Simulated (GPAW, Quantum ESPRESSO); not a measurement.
# Core-hole calculation of the O K edge in Ca3GeO (Pm-3m), part 2 of 4

Aim: the O K edge of Ca3GeO (Pm-3m) by two routes, a Lanczos recursion (XSpectra) and a sum over empty bands (GPAW), to see which features are robust.

Quantum ESPRESSO 7.5 and GPAW 26.7.0; core-hole supercells, plane-wave PAW LDA.

So far. Step 2 (The field without a hole (Quantum ESPRESSO)): The mesh shows no gap, so the system is treated as a metal and the core electron is put at the Fermi level (neutral cell). Step 3 (Spectrum without a core hole, O atom 5 (Quantum …): Main maxima below 24 eV (height): 2.0 eV (1.32), 3.2 eV (1.20), 5.6 eV (2.66), 8.2 eV (1.79), 14.7 eV (1.02) and 22.0 eV (1.12). A K edge sees empty p states on the absorber.

## 6. The atom with a core hole (Quantum ESPRESSO)

Level of this step: all-electron atom with a core hole and its PAW potential, LDA, scalar-relativistic (Quantum ESPRESSO).

The frozen core must hold the hole, so the absorber gets a data set of its own.

Input file O.lda-n-kjpaw-1sch.ld1.in:

```
&input
   title='O', zed=8., rel=1, iswitch=3, dft='PZ',
   config='1s1 2s2 2p5'
/
&inputp
   file_pseudopw='O.lda-n-kjpaw-1sch.UPF', author='',
   lpaw=.true.,
   pseudotype=3,
   lloc=-1,
   rcloc=1.1,
   which_augfun='PSQ',
   rmatch_augfun_nc=.true.,
   nlcc=.true.,
   new_core_ps=.true.,
   rcore=0.7,
   tm=.true.,
   zval=7,
   lgipaw_reconstruction=.true., use_paw_as_gipaw=.true.
/
4
2S  1  0  2.00  0.00  1.00  1.30  0.0
2S  1  0  0.00  1.00  1.00  1.30  0.0
2P  2  1  5.00  0.00  0.90  1.35  0.0
2P  2  1  0.00  0.05  0.90  1.35  0.0
```

Run with:

```console
> ld1.x < O.lda-n-kjpaw-1sch.ld1.in > O.lda-n-kjpaw-1sch.ld1.out
```

The program printed:

```text
     [... banner and references ...]
PAW data will be used for GIPAW calculation
     --------------------------- All-electron run ----------------------------

     O
     scalar relativistic calculation

     atomic number is  8.00
     dft =PZ   lsd =0 sic =0 latt =0  beta=0.20 tr2=1.0E-14
     Exchange-correlation= PZ
                           (   1   1   0   0   0   0   0)
     mesh =1095 r(mesh) =  99.04343 a.u. xmin = -7.00 dx = 0.01250
     1 Ry =  13.60569312 eV, c = 137.03599908

     n l     nl                  e(Ry)          e(Ha)          e(eV)
     1 0     1S 1( 1.00)       -41.9355       -20.9678      -570.5619
     2 0     2S 1( 2.00)        -1.9275        -0.9637       -26.2246
     2 1     2P 1( 5.00)        -0.8665        -0.4332       -11.7888

     final scf error:  4.0E-15 reached in  24 iterations

     Etot =    -110.050736 Ry,     -55.025368 Ha,   -1497.316544 eV

     Ekin =     109.503055 Ry,      54.751527 Ha,    1489.864957 eV
     Encl =    -270.735536 Ry,    -135.367768 Ha,   -3683.544616 eV
     Eh   =      63.959833 Ry,      31.979916 Ha,     870.217855 eV
     Exc  =     -12.778088 Ry,      -6.389044 Ha,    -173.854739 eV

     normalization and overlap integrals

     s(1S/1S) =  1.000000  <r> =   0.1934  <r2> =    0.0503  r(max) =   0.1266
     s(1S/2S) = -0.000240
     s(2S/2S) =  1.000000  <r> =   1.0741  <r2> =    1.4086  r(max) =   0.8151
     s(2P/2P) =  1.000000  <r> =   1.0981  <r2> =    1.6070  r(max) =   0.7104

     ------------------------ End of All-electron run ------------------------

     --------------------- Generating PAW atomic setup --------------------

      Generating local potential from pseudized AE potential:
      Matching radius rcloc =   1.1000

[...]
(   1   1   0   0   0   0   0)
     mesh =1095 r(mesh) =  99.04343 a.u. xmin = -7.00 dx = 0.01250
     1 Ry =  13.60569312 eV, c = 137.03599908

     n l     nl                  e(Ry)          e(Ha)          e(eV)
[...]
final scf error:  4.0E-15 reached in  24 iterations

     Etot =    -110.050736 Ry,     -55.025368 Ha,   -1497.316544 eV

     Ekin =     109.503055 Ry,      54.751527 Ha,    1489.864957 eV
     Encl =    -270.735536 Ry,    -135.367768 Ha,   -3683.544616 eV
     Eh   =      63.959833 Ry,      31.979916 Ha,     870.217855 eV
     Exc  =     -12.778088 Ry,      -6.389044 Ha,    -173.854739 eV

     normalization and overlap integrals

     s(1S/1S) =  1.000000  <r> =   0.1934  <r2> =    0.0503  r(max) =   0.1266
     s(1S/2S) = -0.000240
     s(2S/2S) =  1.000000  <r> =   1.0741  <r2> =    1.4086  r(max) =   0.8151
     s(2P/2P) =  1.000000  <r> =   1.0981  <r2> =    1.6070  r(max) =   0.7104

     ------------------------ End of All-electron run ------------------------

     ---------------------- Testing the pseudopotential ----------------------

     O
     scalar relativistic calculation

     atomic number is  8.00   valence charge is  7.00
     dft = SLA  PZ   NOGX NOGC   lsd =0 sic =0 latt =0  beta=0.20 tr2=1.0E-14
     mesh =1095 r(mesh) =  99.04343 xmin = -7.00 dx = 0.01250

     n l     nl             e AE (Ry)        e PS (Ry)    De AE-PS (Ry)
     1 0     2S   1( 2.00)       -1.92747       -1.92748        0.00000
     2 1     2P   1( 5.00)       -0.86646       -0.86647        0.00001

     eps = 5.7E-18  iter =  4

     Etot =    -110.050736 Ry,     -55.025368 Ha,   -1497.316544 eV
     Etotps =   -50.907907 Ry,     -25.453954 Ha,    -692.637362 eV

     Ekin =      48.297585 Ry,      24.148792 Ha,     657.122117 eV
     Encl =    -128.150435 Ry,     -64.075217 Ha,   -1743.575486 eV
     Ehrt =      41.723026 Ry,      20.861513 Ha,     567.670689 eV
     Ecxc =     -12.778083 Ry,      -6.389042 Ha,    -173.854681 eV
     (Ecc =      -0.066544 Ry,      -0.033272 Ha,      -0.905381 eV)

     ---------------------- End of pseudopotential test ----------------------
```

Elapsed: 0.65 s, on 1 MPI rank of Arm Neoverse V1, shared host; peak memory 0.12 GiB.

Removing the core electron and adding it to the valence shell costs the free atom 530.6 eV.

## 7. Supercell with XCH, O atom 5 (Quantum ESPRESSO)

The holes are 6.7 Å apart. The excited electron is kept in the cell, where it fills the lowest empty states and screens the hole.

Input file scf.in:

```
&control
   calculation='scf', prefix='x', pseudo_dir='../pp', outdir='tmp', tprnfor=.true.
/
&system
   ibrav=0, nat=10, ntyp=4, nbnd=50
   ecutwfc=50, ecutrho=360
   occupations='smearing', smearing='mv', degauss=0.015
/
&electrons
   conv_thr=1.0e-07, electron_maxstep=120
   mixing_beta=0.5
/
ATOMIC_SPECIES
Ge 1.0 Ge.lda-n-kjpaw.UPF
Ca 1.0 Ca.lda-spn-kjpaw.UPF
O0 1.0 O.lda-n-kjpaw-1sch.UPF
O 1.0 O.lda-n-kjpaw.UPF
CELL_PARAMETERS angstrom
  4.72800000 0.00000000 4.72800000
  0.00000000 4.72800000 4.72800000
  -4.72800000 0.00000000 4.72800000
ATOMIC_POSITIONS crystal
Ge   0.00000000 0.00000000 0.00000000
Ge   0.50000000 0.00000000 0.50000000
Ca   0.50000000 0.00000000 0.00000000
Ca   0.00000000 0.00000000 0.50000000
Ca   0.00000000 0.50000000 0.00000000
Ca   0.50000000 0.50000000 0.50000000
Ca   0.00000000 0.50000000 0.50000000
Ca   0.50000000 0.50000000 0.00000000
O0   0.25000000 0.50000000 0.75000000
O    0.75000000 0.50000000 0.25000000
K_POINTS automatic
5 5 5 0 0 0
```

Run with:

```console
> OMP_NUM_THREADS=1 mpirun --oversubscribe --bind-to none -np 4 pw.x -nk 4 -in scf.in > scf.out
```

The program printed:

```text
     [... banner and references ...]
[banner, memory and clock lines left out]
using ibrav=0 with symmetry is DISCOURAGED, use correct ibrav instead

     G-vector sticks info

     bravais-lattice index     =            0
     lattice parameter (alat)  =      12.6355  a.u.
     unit-cell volume          =    1426.4580 (a.u.)^3
     number of atoms/cell      =           10
     number of atomic types    =            4
     number of electrons       =        81.00
     number of Kohn-Sham states=           50
     kinetic-energy cutoff     =      50.0000  Ry
     charge density cutoff     =     360.0000  Ry
     scf convergence threshold =      1.0E-07
     mixing beta               =       0.5000
     number of iterations used =            8  plain     mixing
     Exchange-correlation= SLA  PZ   NOGX NOGC
                           (   1   1   0   0   0   0   0)

     celldm(1)=  12.635468  celldm(2)=   0.000000  celldm(3)=   0.000000
     celldm(4)=   0.000000  celldm(5)=   0.000000  celldm(6)=   0.000000

     crystal axes: (cart. coord. in units of alat)
               a(1) = (   0.707107   0.000000   0.707107 )
               a(2) = (   0.000000   0.707107   0.707107 )
               a(3) = (  -0.707107   0.000000   0.707107 )

     reciprocal axes: (cart. coord. in units 2 pi/alat)
               b(1) = (  0.707107 -0.707107  0.707107 )
               b(2) = (  0.000000  1.414214 -0.000000 )
               b(3) = ( -0.707107 -0.707107  0.707107 )

     PseudoPot. #1 for Ge:     Pseudo is Projector augmented-wave + core cor, Zval =  4.0

     PseudoPot. #2 for Ca:     Pseudo is Projector augmented-wave + core cor, Zval = 10.0

[...]
Davidson diagonalization with overlap
     ethr =  8.16E-10,  avg # of iterations =  4.9

     End of self-consistent calculation

          k = 0.0000 0.0000 0.0000 (  8609 PWs)   bands (ev):

   -32.6113 -32.5277 -32.5277 -32.5277 -32.4896 -32.4896 -16.4561 -14.1870
   -14.1870 -14.1870 -13.9940 -13.9940 -13.9940 -13.8008 -13.7458 -13.7458
   -13.7420 -13.7420 -13.7420 -13.6632 -13.6632 -13.6632 -13.5943 -13.5943
   -13.5943  -9.7785  -1.3473  -1.3473  -1.3473   0.2720   0.9989   3.4081
     3.4081   3.4081   6.9608   6.9608   6.9608   8.3332   8.3332   8.3332
     8.3498   8.3498   8.8164   8.8164   8.8164   9.1112   9.1112   9.1112
     9.3639  10.9288

     [... bands of 9 further k-points ...]

     the Fermi energy is     9.0934 ev

!    total energy              =   -1190.26976585 Ry
     total all-electron energy =    -16790.430762 Ry
     estimated scf accuracy    <       0.00000004 Ry
     smearing contrib. (-TS)   =      -0.00244980 Ry
     internal energy E=F+TS    =   -1190.26731605 Ry

     The total energy is F=E-TS. E is the sum of the following terms:
     one-electron contribution =    -232.86038440 Ry
     hartree contribution      =     146.82670878 Ry
     xc contribution           =    -102.20022090 Ry
     ewald contribution        =    -354.87355054 Ry
     one-center paw contrib.   =    -647.15986899 Ry

     convergence has been achieved in  13 iterations

     Forces acting on atoms (cartesian axes, Ry/au):

     atom    1 type  1   force =     0.00000000   -0.00000000   -0.00000000
     atom    2 type  1   force =    -0.00000000    0.00000000    0.00000000
     atom    3 type  2   force =     0.00000000   -0.03598612    0.00000000
[...]
atom    9 type  3   force =     0.00000000   -0.00000000    0.00000000
     atom   10 type  4   force =    -0.00000000   -0.00000000    0.00000000

     Total force =     0.088148     Total SCF correction =     0.000759

     XML data file, charge density, pseudopotentials, collected wavefunctions
```

Run time: 60 s. Hardware: 4 MPI ranks; peak memory 0.32 GiB.

Energy with the hole: -228445.448 eV, cores included.

## 8. Spectrum with XCH, O atom 5 (Quantum ESPRESSO)

The Lanczos recursion gives the spectrum without computing empty bands; each polarisation needs a run of its own on the full k mesh. xe0 is set between filled and empty states, and states below it are cut, here at the Fermi level, which holds the excited electron. The file of filecore holds the core orbital, taken from the hole-free data set.

Input file xspectra.in:

```
&input_xspectra
   calculation='xanes_dipole', edge='K'
   prefix='x', outdir='tmp', xiabs=3, xe0=9.0934
   xonly_plot=.false., x_save_file='xanes.sav'
   xniter=3000, xcheck_conv=20, xerror=0.005
   xcoordcrys=.false., xepsilon(1)=1, xepsilon(2)=0, xepsilon(3)=0
/
&plot
   xnepoint=413, xemin=-10, xemax=45, terminator=.true., cut_occ_states=.true.
   xgamma=0.4
/
&pseudos
   filecore='../O.wfc'
/
&cut_occ
   cut_desmooth=0.1, cut_stepl=0.05, cut_stepu=0.05, cut_ierror=1e-5
/
6 6 6 0 0 0
```

Run with:

```console
> OMP_NUM_THREADS=1 mpirun --oversubscribe --bind-to none -np 4 xspectra.x -nk 4 -in xspectra.in > xspectra.out
```

The program printed:

```text
     [... banner and references ...]
Reading input_file

     calculation: xanes_dipole

     xepsilon  [cartesian coordinates]:   1.000000   0.000000   0.000000

     xonly_plot: FALSE
        => complete calculation: Lanczos + spectrum plot

     filecore (core-wavefunction file): ../O.wfc

     main plot parameters:
        cut_occ_states: TRUE
        gamma_mode:  constant
        -> using xgamma [eV]:  0.40
        xemin [eV]: -10.00
        xemax [eV]:  45.00
        xnepoint:  413
        xe0 [eV]:   9.093400 (energy zero read in input file)

     WARNING: variable ef_r is obsolete

                      Reading SCF save directory: x.save

     tmp/x.save/

     Exchange-correlation= PZ
                           (   1   1   0   0   0   0   0)

     G-vector sticks info

                           Getting the Fermi energy

     From SCF save directory:
        ehomo [eV]:    9.4292 (highest occupied level)
        elumo [eV]:    9.4592 (lowest occupied level)
        ef    [eV]:    9.4292

     -> ef (in eV) will be written in x_save_file

                           Energy zero of the spectrum

     -> ef will NOT be used as energy zero of the spectrum
       (because xe0 read in input file)

     G-vector sticks info

     bravais-lattice index     =            0
     lattice parameter (alat)  =      12.6355  a.u.
     unit-cell volume          =    1426.4580 (a.u.)^3
     number of atoms/cell      =           10
     number of atomic types    =            4
     number of electrons       =        81.00
     number of Kohn-Sham states=           50
     kinetic-energy cutoff     =      50.0000  Ry
     charge density cutoff     =     360.0000  Ry
     Exchange-correlation= PZ
                           (   1   1   0   0   0   0   0)

     celldm(1)=  12.635468  celldm(2)=   0.000000  celldm(3)=   0.000000
     celldm(4)=   0.000000  celldm(5)=   0.000000  celldm(6)=   0.000000

     crystal axes: (cart. coord. in units of alat)
               a(1) = (   0.707107   0.000000   0.707107 )
               a(2) = (   0.000000   0.707107   0.707107 )
               a(3) = (  -0.707107   0.000000   0.707107 )

     reciprocal axes: (cart. coord. in units 2 pi/alat)
               b(1) = (  0.707107 -0.707107  0.707107 )
               b(2) = (  0.000000  1.414214 -0.000000 )
               b(3) = ( -0.707107 -0.707107  0.707107 )

     PseudoPot. #1 for Ge:     Pseudo is Projector augmented-wave + core cor, Zval =  4.0

     PseudoPot. #2 for Ca:     Pseudo is Projector augmented-wave + core cor, Zval = 10.0

     ../pp/O.lda-n-kjpaw-1sch.UPF
     Pseudo is Projector augmented-wave + core cor, Zval =  7.0
     Shape of augmentation charge: PSQ
     Using radial grid of 1095 points,  4 beta functions with:
                l(1) =   0
                l(2) =   0
                l(3) =   1
                l(4) =   1
     Q(r) pseudized with 0 coefficients

     ../pp/O.lda-n-kjpaw.UPF
     Pseudo is Projector augmented-wave + core cor, Zval =  6.0
     Shape of augmentation charge: PSQ
     Using radial grid of 1095 points,  4 beta functions with:
                l(1) =   0
                l(2) =   0
                l(3) =   1
                l(4) =   1
     Q(r) pseudized with 0 coefficients

     atomic species   valence    mass     pseudopotential
     Ge                4.00     1.00000     Ge( 1.00)
     Ca               10.00     1.00000     Ca( 1.00)
     O0                7.00     1.00000     O ( 1.00)
     O                 6.00     1.00000     O ( 1.00)

     48 Sym. Ops., with inversion, found

   Cartesian axes

     site n.     atom                  positions (alat units)
         1        Ge     tau(   1) = (   0.0000000   0.0000000   0.0000000  )
         2        Ge     tau(   2) = (   0.0000000   0.0000000   0.7071068  )
         3        Ca     tau(   3) = (   0.3535534   0.0000000   0.3535534  )
         4        Ca     tau(   4) = (  -0.3535534   0.0000000   0.3535534  )
         5        Ca     tau(   5) = (   0.0000000   0.3535534   0.3535534  )
         6        Ca     tau(   6) = (   0.0000000   0.3535534   1.0606602  )
         7        Ca     tau(   7) = (  -0.3535534   0.3535534   0.7071068  )
         8        Ca     tau(   8) = (   0.3535534   0.3535534   0.7071068  )
         9        O0     tau(   9) = (  -0.3535534   0.3535534   1.0606602  )
        10        O      tau(  10) = (   0.3535534   0.3535534   1.0606602  )

     number of k points=   216  Marzari-Vanderbilt smearing, width (Ry)=  0.0150

     Number of k-points >= 100: set verbosity='high' to print them.

     Dense  grid:   164193 G-vectors     FFT dimensions: (  80,  80,  80)

     Smooth grid:    68105 G-vectors     FFT dimensions: (  60,  60,  60)

     The potential is recalculated from file :
     tmp/x.save/charge-density

     Starting wfcs are   64 atomic wfcs
     Checking if some PAW data can be deallocated...

               Reading core wavefunction file for the absorbing atom

     ../O.wfc successfully read

                              Attributing the PAW radii
                     for the absorbing atom [units: Bohr radius]

        PAW proj 1: r_paw(l= 0)= 1.95  (1.5*r_cut)
        PAW proj 2: r_paw(l= 0)= 1.95  (1.5*r_cut)
        PAW proj 3: r_paw(l= 1)= 2.03  (1.5*r_cut)
        PAW proj 4: r_paw(l= 1)= 2.03  (1.5*r_cut)

        NB: The calculation will not necessary use all these r_paw values.
            - For a edge in the electric-dipole approximation,
              only the r_paw(l=1) values are used.
            - For a K edge in the electric-quadrupole approximation,
              only the r_paw(l=2) values are used.

            - For a L2 or L3 edge in the electric-quadrupole approximation,

              all projectors (s, p and d) are used.

                          Starting XANES calculation
                     in the electric dipole approximation

     Method of calculation based on the Lanczos recursion algorithm
        - STEP 1: Construction of a kpoint-dependent Lanczos basis,
          in which the Hamiltonian is tridiagonal (each 'iter'
          corresponds to the calculation of one more Lanczos vector)
        - STEP 2: Calculation of the cross-section as a continued fraction
          averaged over the k-points.

     ... Begin STEP 1 ...

        Radial transition matrix element(s) used in the calculation of the
        initial vector of the Lanczos basis (|tilde{phi}_abs> normalized)
        | For PAW proj. (l=1) #1: radial matrix element =   0.161351071
        | For PAW proj. (l=1) #2: radial matrix element =   0.207521030

NB: the    54 k-point are not all listed below because npool=  4
        |-------------------------------------------------------------
        ! k-point #     1:  ( 0.0000,  0.0000,  0.0000),  0.0093,   1
        |-------------------------------------------------------------
 okvan= T
        |   Norm of the initial Lanczos vector: 0.11109612E+00
        |   Estimated error at iter     20:   1.00503727
        |   Estimated error at iter     40:   0.44629322
        |   Estimated error at iter     60:   0.22112892
        |   Estimated error at iter     80:   0.17216530
        |   Estimated error at iter    100:   0.02179607
[...]
!   => CONVERGED at iter    160 with error=  0.00133042
        |-------------------------------------------------------------
        ! k-point #     2:  (-0.1179, -0.1179,  0.1179),  0.0093,   1
        |-------------------------------------------------------------
 okvan= T
        |   Norm of the initial Lanczos vector: 0.11106500E+00
[...]
!   => CONVERGED at iter    420 with error=  0.00484924
        |-------------------------------------------------------------
     [... 51 further k-points ...]
        ! k-point #    54:  (-0.4714, -0.2357,  0.7071),  0.0093,   1
        |-------------------------------------------------------------
 okvan= T
        |   Norm of the initial Lanczos vector: 0.11107335E+00
[...]
|   Estimated error at iter    400:   0.00610390
        |   Estimated error at iter    420:   0.00558937
        |   Estimated error at iter    440:   0.00559306
        !   => CONVERGED at iter    460 with error=  0.00444064

     Results of STEP 1 successfully written in x_save_file
     x_save_file name:
     ->  xanes.sav
     x_save_file version:  2

     ... End STEP 1 ...

     ... Begin STEP 2 ...

     The spectrum is calculated using the following parameters:
        xe0 [eV]:    9.0934
        the occupied states are elimintate from the spectrum
        xemin [eV]: -10.00
        xemax [eV]:  45.00
        xnepoint:  413
        constant broadening parameter [eV]:    0.400
        Core level energy [eV]:  -543.1
         (from electron binding energy of neutral atoms in X-ray data booklet)

     Cross-section successfully written in xanes.dat

     ... End STEP 2 ...

                                END JOB XSpectra
```

Run time: 3.4 min. Hardware: 4 MPI ranks; peak memory 0.24 GiB; 14 min of CPU time.

The O K spectrum, O atom 5, excited-electron core hole (neutral cell) (energy from the energy zero of the input (xe0, at the border of filled and empty states); intensity scaled to a mean of 1 over the first 20 eV; the points at xe0, where the cut of filled states can leave a spike, are interpolated):

```
E (eV)  intensity
  -2.0       0.09
  -0.5       0.33
   1.0       1.66
   2.5       1.08
   4.0       2.50
   5.5       1.13
   7.0       1.27
   8.5       0.38
  10.0       0.54
  11.5       0.71
  13.0       0.88
  14.5       0.97
  16.0       0.74
  17.5       0.78
  19.0       0.66
  20.5       1.31
  22.0       0.83
  23.5       1.07
  25.0       0.68
  26.5       0.80
  28.0       0.78
  29.5       0.71
  31.0       0.79
```

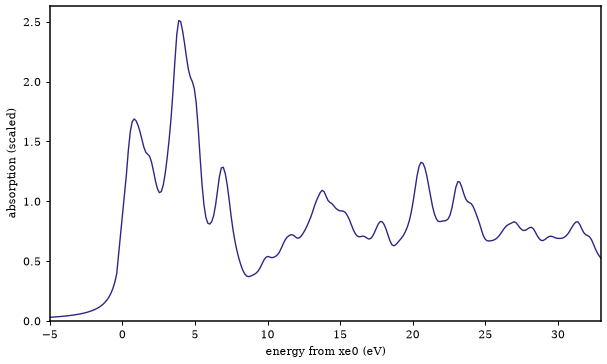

The O K edge, O atom 5, excited-electron core hole (neutral cell): main maxima at 0.8, 3.9 and 20.6 eV.

Main maxima below 24 eV (height): 0.8 eV (1.69), 3.9 eV (2.51), 7.0 eV (1.28), 13.8 eV (1.09), 20.6 eV (1.33) and 23.1 eV (1.16). 

The total-energy difference is 535.15 eV. One term is added: -8.83 eV, since the hole is spin-paired here and a spin-polarised one costs that much less in the free atom (computed apart). The photon energy is then 526.32 eV. The functional leaves an error in such absolute values: in the free atom LDA prices this hole 4.1 eV below PBE (computed apart), and PBE is itself good to a few eV.

[end of part 2 of 4]

[Banner, clock and machine lines of the logs are left out without a mark of their own.]

[Logs are printed without paths, hosts, clocks, repeated set-up lines and the standing remarks that a program may print on its own settings, such as how far it seeks lower states.]

[Hosts, paths, dates, database ids (printed as entryN), source tags and the programs' standing remarks are cut or masked in the printed files.]

[Lists of maxima count a maximum above −3 eV only where it reaches 4 % of the highest in the window and stands out from its surroundings by 2 % of it (1.5 % where it reaches 55 %); shoulders and weaker maxima are passed over, and of the rest the first, up to two pre-edge ones and the few strongest are named.]
